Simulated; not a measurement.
## Single-point calculation of C2H5BO

System: C2H5BO.
Method: RKS PBE0-D4/def2-TZVPP.

The geometry comes from this level: PBE0-D4/def2-TZVP.

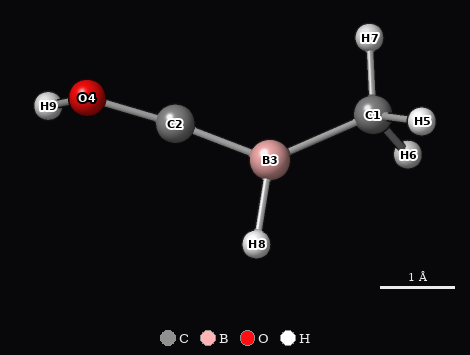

**Figure 1.** The structure (ball-and-stick view, seen at a tilt; atoms are numbered from 1 in the order of the input). Bond lengths as drawn: B–C 1.39 to 1.58 Å, B–H 1.21 Å, C–H 1.09 Å, C–O 1.27 Å and H–O 0.97 Å.

**The input**
```yaml
crystal:
  periodic: [false, false, false]
  atoms:
    - {symbol: C, position_ang: [-0.988521, 0.638851, -0.864551]}
    - {symbol: C, position_ang: [0.985975, -0.360022, 0.726041]}
    - {symbol: B, position_ang: [-0.051678, -0.434126, -0.189719]}
    - {symbol: O, position_ang: [2.038455, -0.433479, 1.427707]}
    - {symbol: H, position_ang: [-0.918585, 0.568284, -1.953425]}
    - {symbol: H, position_ang: [-2.034419, 0.457245, -0.602874]}
    - {symbol: H, position_ang: [-0.740232, 1.661434, -0.577306]}
    - {symbol: H, position_ang: [-0.145541, -1.632859, -0.360502]}
    - {symbol: H, position_ang: [1.841043, -0.522241, 2.377608]}
basis:
  gaussian: {orbitals: def2-TZVPP}
hamiltonian: {xc: pbe0, dispersion: d4}
output: {orbitals: {seedname: orbitals}}
```

Run as:
```bash
dft run in.yaml --threads 2 --pin off --events-out ev --progress --plain --max-ram 4352MiB
```

**The program's output**
```
Functional definition: PBE0
  name "PBE0"
  cite "Adamo & Barone, J. Chem. Phys. 110, 6158 (1999) doi:10.1063/1.478522"
  cite "Perdew, Burke & Ernzerhof, Phys. Rev. Lett. 77, 3865 (1996) doi:10.1103/PhysRevLett.77.3865"
  parent pbe
  parameter a = 0.25
  parameter kappa = 0.804
  parameter beta = 0.06672455060314922
  exchange = (1 - a)*pbe_x(kappa = kappa, mu = beta*pi^2/3) + a*exact_x
  correlation = pbe_c(beta = beta)
975 factors; their error is unknown
mean field evaluation 1: about -4865.0173 eV, gradient 5.6e1 eV
mean field evaluation 2: about -4862.7023 eV, gradient 6.1e1 eV
mean field evaluation 4: about -4872.4414 eV, gradient 4.4e0 eV
mean field evaluation 8: about -4872.4885 eV, gradient 1.4e-1 eV
mean field evaluation 16: about -4872.4897 eV, gradient 4.9e-5 eV
mean field -4872.48973131 eV, -179.0606949336 hartree, gradient 4.9e-5 eV, S^2 0.000000; 0 other end points of the search recorded, 0 dependent functions left out
reference -4872.48976189 eV, -179.0606960571 hartree; 15, 15 occupied and 179, 179 virtual orbitals, 975 factors
Total energy: -4872.58716241 eV, -179.0642754605 hartree
```

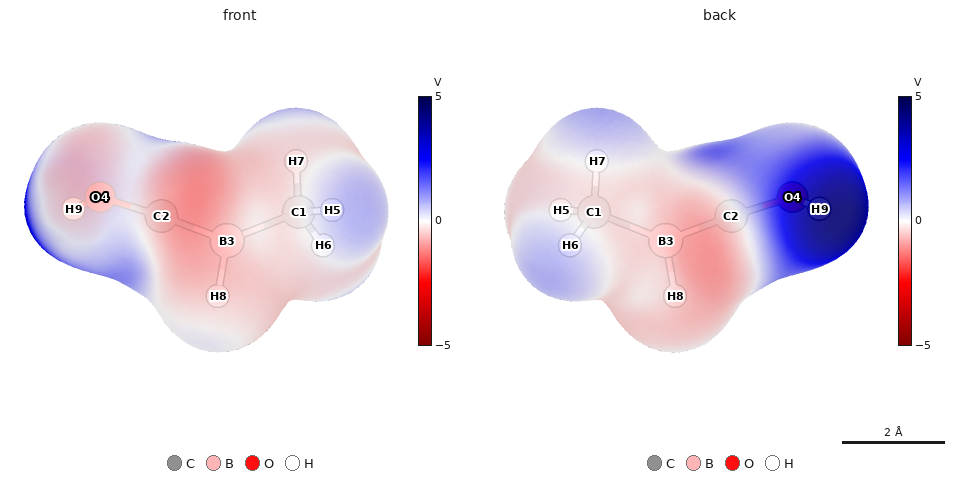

**Figure 2.** The molecular electrostatic potential painted on the density surface at 0.004 e/bohr³, seen at a tilt and from behind; the colour scale runs from red (negative) to blue (positive).

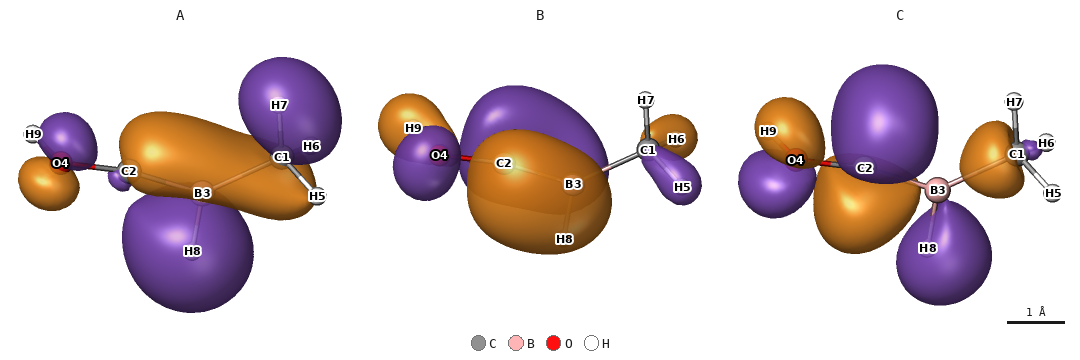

**Figure 3.** Three frontier orbitals at ±0.1 Å⁻³ᐟ² (orange and purple are the two phases). A is the HOMO−1 (−9.00 eV). Its weight (Hirshfeld) is mainly on B3 (25 %), H8 (25 %), C1 (20 %), C2 (10 %) and H7 (10 %). B is the HOMO (−6.06 eV). C is the LUMO (−1.25 eV). Its weight (Hirshfeld) is mainly on C2 (50 %), O4 (15 %), B3 (15 %) and H8 (10 %). The HOMO–LUMO gap is 4.81 eV between the orbital energies.

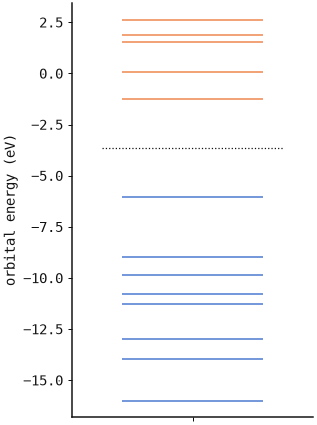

**Figure 4.** Orbital energies near the frontier; the dotted line parts filled from empty levels, and levels within 0.02 eV of each other stand side by side. Highest filled −6.06 eV, lowest empty −1.25 eV, 4.81 eV apart.

**Results in brief**

```tsv
quantity	value
outcome	converged
total energy	−4872.5872 eV
mean-field energy	−4872.4898 eV
dispersion energy	−0.0974 eV
SCF solution under orbital rotations	stable
HOMO	−6.06 eV
LUMO	−1.25 eV
hardware	2 threads of Intel Xeon @ 3.00GHz, 11 GiB of memory available, shared host
wall time	2.1 s (CPU time 4 s)
peak memory	0.35 GiB
```
